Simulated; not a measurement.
## Cost against accuracy in the optics of WSO (model structure)

Settings are changed, step by step, from a base run on WSO (model structure). The structure is a model built here, which may or may not match a known phase.

Main program and level: unnamed code; DFT, PBE, plane-wave PAW, default files, scalar-relativistic, independent-particle optical response without local fields.

In doubt: masses and optical values from hybrid runs of this build are listed as unsure, which bears on optical spectra.

## Step 1: The structure

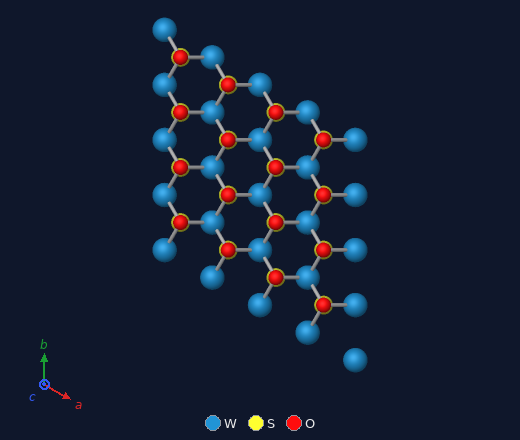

The starting structure, seen from above (tungsten blue, sulfur yellow, oxygen red). 4×4×1 cells are drawn. Bonds to atoms that aren't drawn are left out. Some periodic images of atoms are drawn too.

The cell holds 3 atoms: 1 W, 1 S and 1 O. Its edges and angles: a = 2.880 Å, b = 2.880 Å, c = 29.460 Å, α = 90.0°, β = 90.0°, γ = 120.0°. The S of the upper face replaced by O in a single layer of WS2. Vacuum lies along c. The height across the vacuum is the one that the program set for its solve, not the one typed.

## Step 2: Relaxation

The structure was built or cut out here, so it is relaxed before any spectrum is computed.

This step: DFT, PBE, plane-wave PAW, default files, scalar-relativistic, relaxation.

File input.yaml:

```yaml
crystal:
  lattice:
    - [2.87995161, 0.0, 0.0]
    - [-1.43997581, 2.49411125, 0.0]
    - [0.0, 0.0, 19.125]
  atoms:
    - { symbol: W, position: [0.0, 0.0, 0.5] }
    - { symbol: S, position: [0.33333333, 0.66666667, 0.42600938] }
    - { symbol: O, position: [0.33333333, 0.66666667, 0.57399062] }
  periodic: [true, true, false]
kpoints:
  mp_grid: { grid: [11, 11, 1] }
scf:
  occupations: { method: fermi_dirac, width: 0.05 }
hamiltonian:
  xc: pbe
  pseudopotentials: { kind: paw }
output:
  forces: true
  stress: true
relax:
  f_tol: 0.02
  max_steps: 50
  cell: {}
```

Started as:

```sh
$ dft run input.yaml --threads 4 --pin off --max-ram 8192MiB --backend cpu --events-out ev --progress --plain --runs-dir out
```

Numbers of over 12 decimals in the logs are rounded to 6 here.

Log:

```text
[...]
F+E_penalty+E_count = -11855.67716299 eV   max|allowed force component| = 6.517e-4 eV/Å   (the final SCF, on the basis selected at the relaxed cell)
  cell:  # Å, volume = 230.4098 Å³
    - [3.005154, 3.0122490580903933e-9, 0]
    - [-1.502577, 2.602539488284, 0]
    - [0, 0, 29.46028243]
  atoms:
    - { symbol: W, position: [2.6680775051122654e-17, 5.336155050885926e-17, 0.329897] }
    - { symbol: S, position: [0.333333, 0.666667, 0.274403] }
    - { symbol: O, position: [0.333333, 0.666667, 0.369469] }
[key lines of the parts left out:]
SCF converged after 7 iterations
Free energy (F): -11855.677163 eV
Fermi energy:    -4.829246 eV
P = ½ c Tr σ = 0.0174 N/m
```

Run time: 15 s. Hardware: 4 threads of Arm Neoverse V2, shared host; peak memory 0.5 GiB; 54 s of CPU time.

With the open boundary the program solves in a cell lengthened to 29.5 Å along the normal; volumes below are of that cell.

Step by step:

```
step  energy less that of the first step (eV)  largest force component (eV/Å)  volume (Å³)
   1                                   0.0000                         11.2217       211.61
   2                                  -1.4682                          1.6129       232.78
   3                                  -1.5333                          0.1429       229.39
   4                                  -1.5337                          0.0105       230.17
   5                                  -1.5338                          0.0064       230.00
  6*                                  -1.5455                          0.0072       230.00
   7                                  -1.5454                          0.0006       230.41
  8*                                  -1.5456                          0.0007       230.41
```

Relaxation steps marked * repeat the geometry before them on a plane-wave basis chosen anew for their cell, so energy and pressure can jump there.

The run keeps the 6 symmetry operations that it works with, so distortions that break them were not tested.

```
cell as run  before  after  change
      a (Å)   2.880  3.005  +4.3 %
      b (Å)   2.880  3.005  +4.3 %
```

The atoms that moved most (Å, along periodic axes as changes of fractional coordinates times the final cell, across vacuum about the mean position):

```
atom     dx     dy      dz  length
  W1  0.000  0.000   0.156   0.156
  O3  0.000  0.000  -0.093   0.093
  S2  0.000  0.000  -0.063   0.063
```

The relaxed structure:

```xyz
3
Lattice="3.0052 0.0000 0.0000 -1.5026 2.6025 0.0000 0.0000 0.0000 29.4603" Properties=species:S:1:pos:R:3
W     0.0000    0.0000    9.7189
S     0.0000    1.7350    8.0840
O     0.0000    1.7350   10.8847
```

The relaxation ends with a largest force component of 6.5e-4 eV/Å.

## Step 3: Spectrum

With the density converged, the vertical transitions are summed over the zone.

This step: DFT, PBE, plane-wave PAW, default files, scalar-relativistic, independent-particle optical response without local fields.

File input.yaml:

```yaml
crystal:
  lattice:
    - [3.00515375, 3.0e-09, 0.0]
    - [-1.5025768776, 2.6025394883, 0.0]
    - [0.0, 0.0, 29.46028243]
  atoms:
    - { symbol: W, position: [0.0, 0.0, 0.3298968388] }
    - { symbol: S, position: [0.3333333333, 0.6666666667, 0.2744031365] }
    - { symbol: O, position: [0.3333333333, 0.6666666667, 0.3694686933] }
  periodic: [true, true, false]
kpoints:
  mp_grid: { grid: [10, 10, 1] }
scf:
  occupations: { method: fixed }
hamiltonian:
  xc: pbe
  pseudopotentials: { kind: paw }
output:
  optics:
    e_range: [0, 10]
    de: 0.05
    sigma: 0.1
    nscf_kmesh: { grid: [18, 18, 1] }
    bands: { spectra_wanted_up_to: 10 }
```

Log:

```text
[...]
Crystal: 3 atoms, lattice volume = 230.410 Å³
Basis set: ecut = 420 eV, 4359 PW (Γ)
Bands: 17, of which v1, the nominal top of the filled ones, is band 13 counted from 1 (12 counted from 0)
[...]
k-points: 14 of 100 (time reversal used)
[...]
SCF 1 converged in 13 iterations: F = -11855.677218 eV  dr2 = 6.89e-12
[...]
SCF converged after 13 iterations
Free energy (F): -11855.677218 eV
[...]
Fermi energy:    -5.614699 eV
[...]
(head of the table of spectra)
# eps_inf(xx yy zz) = 3.326182 3.326182 2.126382
# eps_inf_bands = all
# eps_inf_summed_bands(xx yy zz) = 3.288373 3.288373 2.075669
# eps_inf_completed(xx yy zz) = 3.326182 3.326182 2.126382
# k_sum = mesh_cells
# eps2_relative_error = 0.0008
# eps_inf_relative_error = 0.0040
# f_sum_n_eff(xx yy zz) = 17.220987 17.220987 16.374155 of n_electrons = 26.000000
# f_sum_n_eff_momentum_only(xx yy zz) = 16.743421 16.743421 16.088114
# n_bands = 34
# n_bands_set_by = photon_energy
# valid_up_to_ev = 14.660883
# evaluated_top_ev = 91.300000
# all_electron_strengths = true
# band_completion = completed
# lanczos_steps = 10
# wanted_up_to_ev = 10.000000
# change_inside_cells = 0.0006 (estimated)
```

It took 29 s on 4 threads; peak memory 0.98 GiB; 1.8 min of CPU time.

Read-outs, printed or worked out from the files:

- static polarisability along x: 5.453 Å
- onset (0.5 % absorbance, or the direct gap if higher): 2.328 eV
- strongest absorbance peak: 4.955 eV
- peak absorbance: 27.91 %
- least direct gap on the mesh: 2.328 eV
- bands summed: 34
- spectra valid up to: 14.66 eV
- program's estimate of the k-sum error in Im epsilon: 0.08 %
- electrons in the f-sum: 17.22

The absorbance of the free sheet, E ∥ x or y has structure finer than the step of the table below, so its rows give means over 0.5 eV, whole bins alone (the curve runs from 0 to 10 eV). Peaks (eV: height): 3.30: 16.1, 4.20: 18.1, 4.95: 27.9, 8.55: 17.6.

Table of absorbance of the free sheet, E ∥ x or y by photon energy; means over each step:

```
photon energy (eV)  absorbance of the free sheet, E ∥ x or y (%)
               1.5                                             0
               2.0                                         0.135
               2.5                                          9.06
               3.0                                          13.2
               3.5                                          12.2
               4.0                                          10.5
               4.5                                          12.7
               5.0                                          22.4
               5.5                                          14.3
               6.0                                          15.5
               6.5                                          11.6
               7.0                                          10.3
               7.5                                          13.7
               8.0                                          12.4
               8.5                                          15.7
               9.0                                          12.6
               9.5                                          9.52
```

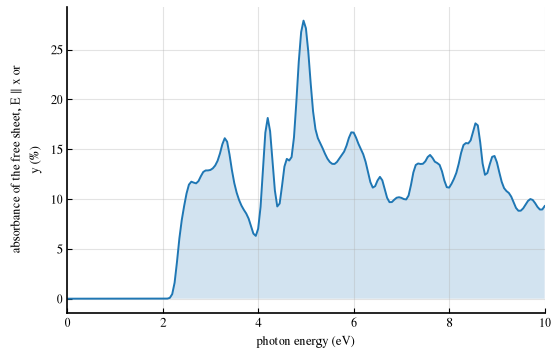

Absorbance of the free sheet, E ∥ x or y, plotted against photon energy.

## Step 4: Scissors of 0.5 eV

The gap is opened by hand; the transitions move up and the static response falls.

Edit input.yaml of step 3 so:

```diff
@@ -22,2 +22,3 @@
     sigma: 0.1
+    scissors: 0.5
     nscf_kmesh: { grid: [18, 18, 1] }
```

Log:

```text
[...]
Crystal: 3 atoms, lattice volume = 230.410 Å³
Basis set: ecut = 420 eV, 4359 PW (Γ)
Bands: 17, of which v1, the nominal top of the filled ones, is band 13 counted from 1 (12 counted from 0)
[...]
k-points: 14 of 100 (time reversal used)
[...]
SCF 1 converged in 13 iterations: F = -11855.677218 eV  dr2 = 6.89e-12
[...]
SCF converged after 13 iterations
Free energy (F): -11855.677218 eV
[...]
Fermi energy:    -5.614699 eV
[...]
(head of the table of spectra)
# eps_inf(xx yy zz) = 3.082113 3.082113 2.054800
# eps_inf_bands = all
# eps_inf_summed_bands(xx yy zz) = 3.040021 3.040021 2.000189
# eps_inf_completed(xx yy zz) = 3.082113 3.082113 2.054800
# k_sum = mesh_cells
# eps2_relative_error = 0.0008
# eps_inf_relative_error = 0.0042
# f_sum_n_eff(xx yy zz) = 16.882139 16.882139 16.059278 of n_electrons = 26.000000
# f_sum_n_eff_momentum_only(xx yy zz) = 16.382399 16.382399 15.773313
# n_bands = 32
# n_bands_set_by = photon_energy
# valid_up_to_ev = 13.741910
# evaluated_top_ev = 90.700000
# all_electron_strengths = true
# band_completion = completed
# lanczos_steps = 10
# wanted_up_to_ev = 10.000000
# change_inside_cells = 0.0006 (estimated)
```

Elapsed: 26 s, on 4 threads; peak memory 0.92 GiB.

Numbers from this step:

* static polarisability along x: 4.881 Å
* onset (0.5 % absorbance, or the direct gap if higher): 2.828 eV
* strongest absorbance peak: 5.455 eV
* peak absorbance: 29.71 %
* least direct gap on the mesh: 2.828 eV
* bands summed: 32
* spectra valid up to: 13.74 eV
* electrons in the f-sum: 16.88

The absorbance of the free sheet has structure finer than the step of the table below, so its rows give means over 0.5 eV, whole bins alone (the curve runs from 0 to 10 eV). Peaks (eV: height): base run 3.30: 16.1, 4.20: 18.1, 4.95: 27.9, 8.55: 17.6; scissors of 0.5 eV 3.80: 18.1, 4.70: 19.8, 5.45: 29.7, 9.05: 18.4.

The runs together. The absorbance of the free sheet by photon energy; means over each step:

```
photon energy (eV)  base run (%)  scissors of 0.5 eV (%)
               1.5             0                       0
               2.0         0.135                       0
               2.5          9.06                   0.165
               3.0          13.2                    10.6
               3.5          12.2                    15.0
               4.0          10.5                    13.6
               4.5          12.7                    11.6
               5.0          22.4                    13.9
               5.5          14.3                    23.9
               6.0          15.5                    15.4
               6.5          11.6                    16.5
               7.0          10.3                    12.3
               7.5          13.7                    10.9
               8.0          12.4                    14.5
               8.5          15.7                    13.1
               9.0          12.6                    16.5
               9.5          9.52                    13.2
```

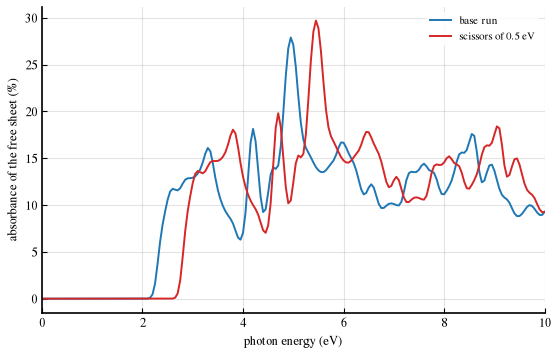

Absorbance of the free sheet against photon energy.

The static polarisability goes from 5.45 to 4.88 Å, the least direct gap goes from 2.33 to 2.83 eV, the onset goes from 2.33 to 2.83 eV and the strongest peak goes from 4.96 to 5.45 eV, at about the same cost.

## Step 5: Hybrid HSE06

A hybrid functional mixes in exact exchange, which opens the gap towards quasiparticle values at a higher cost.

This step: DFT, HSE06, plane-wave PAW, default files, scalar-relativistic, independent-particle optical response without local fields.

Edit input.yaml of step 4 so:

```diff
@@ -11,7 +11,8 @@
 kpoints:
-  mp_grid: { grid: [10, 10, 1] }
+  mp_grid: { grid: [6, 6, 1] }
 scf:
   occupations: { method: fixed }
+  n_extra_bands: 16
 hamiltonian:
-  xc: pbe
+  xc: hse06
   pseudopotentials: { kind: paw }
@@ -21,5 +22,4 @@
     de: 0.05
-    sigma: 0.1
-    scissors: 0.5
-    nscf_kmesh: { grid: [18, 18, 1] }
-    bands: { spectra_wanted_up_to: 10 }
+    sigma: 0.15
+    nscf_kmesh: { grid: [9, 9, 1] }
+    bands: scf
```

Log:

```text
[...]
Crystal: 3 atoms, lattice volume = 230.410 Å³
Basis set: ecut = 420 eV, 4359 PW (Γ)
Bands: 29, of which v1, the nominal top of the filled ones, is band 13 counted from 1 (12 counted from 0)
[...]
k-points: 7 of 36 (time reversal used)
[...]
SCF 3 converged in 9 iterations: F = -11856.762603 eV  dr2 = 1.79e-12
[...]
SCF 4 converged in 3 iterations: F = -11856.762603 eV  dr2 = 9.35e-12
[...]
Free energy (F): -11856.762603 eV
[...]
Fermi energy:    -6.149810 eV
[...]
(head of the table of spectra)
# eps_inf(xx yy zz) = 2.750226 2.750226 1.859142
# eps_inf_bands = summed_by_request
# eps_inf_summed_bands(xx yy zz) = 2.750226 2.750226 1.859142
# k_sum = mesh_points (a hybrid's exchange is known at the k-points alone)
# f_sum_n_eff(xx yy zz) = 17.907483 17.907483 17.060566 of n_electrons = 26.000000
# f_sum_n_eff_momentum_only(xx yy zz) = 13.658273 13.658273 13.248508
# n_bands = 29
# valid_up_to_ev = 8.238251
# loss_band_truncation_warned_of = loss_summed_bands_xx loss_summed_bands_yy loss_summed_bands_zz
# evaluated_top_ev = 93.350000
# all_electron_strengths = true
```

Wall time 11 min (4 threads); peak memory 2.6 GiB; 43 min of CPU time.

Numbers from this step:

| Quantity | Value |
| --- | --- |
| static polarisability along x | 4.103 Å |
| least direct gap on the mesh | 3.121 eV |
| bands summed | 29 |
| spectra valid up to | 8.238 eV |
| electrons in the f-sum | 17.91 |

The sum runs over mesh points 0.27 Å⁻¹ apart with no interpolation, so peaks are partly noise of the mesh and static values carry its error.

The runs together. The absorbance of the free sheet by photon energy; read off at these points:

```
photon energy (eV)  base run (%)  hybrid HSE06 (%)
              2.00        2.9e-5                 0
              2.50          10.6                 0
              3.00          12.9              3.99
              3.30          16.1              11.4
              3.50          11.6              8.72
              4.00          7.02              13.3
              4.20          18.1              15.0
              4.50          11.3              9.15
              5.00          27.1              11.0
              5.50          13.7              13.2
              6.00          16.7              25.5
              6.50          11.9              13.7
              7.00          10.1              22.3
              7.50          13.8              11.4
              8.00          11.1              12.2
              8.50          16.7                 -
              9.00          13.7                 -
              9.50          8.83                 -
             10.00          9.29                 -
```

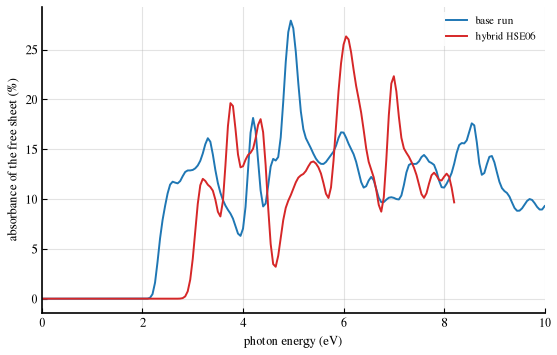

Absorbance of the free sheet against photon energy.

The static polarisability goes from 5.45 to 4.10 Å and the least direct gap goes from 2.33 to 3.12 eV, at 23 times the base run's time. The lines are 0.15 eV wide here and 0.1 eV there, which moves peaks by itself. Part of this change is the error of a sum at mesh points without interpolation, not the method.

## Step 6: Runs side by side

Times are for 4 threads of Arm Neoverse V2, shared host. The runs compared:

```
no.                             run  static polarisability along x (Å)  least direct gap on the mesh (eV)    time  memory (GiB)
  1                        spectrum                              5.453                              2.328    29 s          0.98
  2              scissors of 0.5 eV                              4.881                              2.828    26 s          0.92
  3  hybrid HSE06 (k not converged)                              4.103                              3.121  11 min           2.6
```

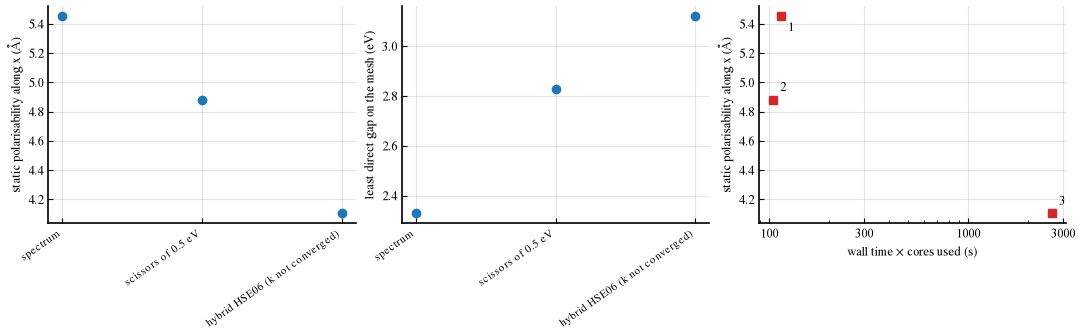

The series as plots; the last panel sets the first result against cost, with the runs numbered as in the table.

## Step 7: Results

```json
{"static polarisability along x": "5.45 Å", "onset (0.5 % absorbance, or the direct gap if higher)": "2.33 eV", "strongest absorbance peak": "4.96 eV", "peak absorbance": "27.9 %"}
```

What this shows: The static polarisability moves most in “hybrid HSE06” (-25 %, partly through the sum over k) and “scissors of 0.5 eV” (-10 %). Lines 0.1 eV wide carry a tail of absorption under the direct gap, past the threshold already at 2.20 eV. Across the runs of step 6 the static polarisability along x runs from 4.10 Å (hybrid HSE06 (k not converged)) to 5.45 Å (spectrum), while the wall time spans a factor of 25. Excitons and phonon-assisted transitions are missing, and so are local fields; PBE gaps are as a rule too small, which pulls the onset down and the polarisability up. In the base run ε includes the program's bounded estimate of what the bands above those summed add. Spin-orbit coupling is left out although heavy atoms are present. In the base run the cell is 29.5 Å high, and the in-plane polarisability is (ε − 1) times that height over 4π; a run in another cell uses its own height.

[Logs are printed without paths, hosts, clocks, repeated set-up lines and the standing remarks that a program may print on its own settings, such as how far it seeks lower states.]

[Hosts, paths, dates, database ids (printed as entryN), source tags and the programs' standing remarks are cut or masked in the printed files.]
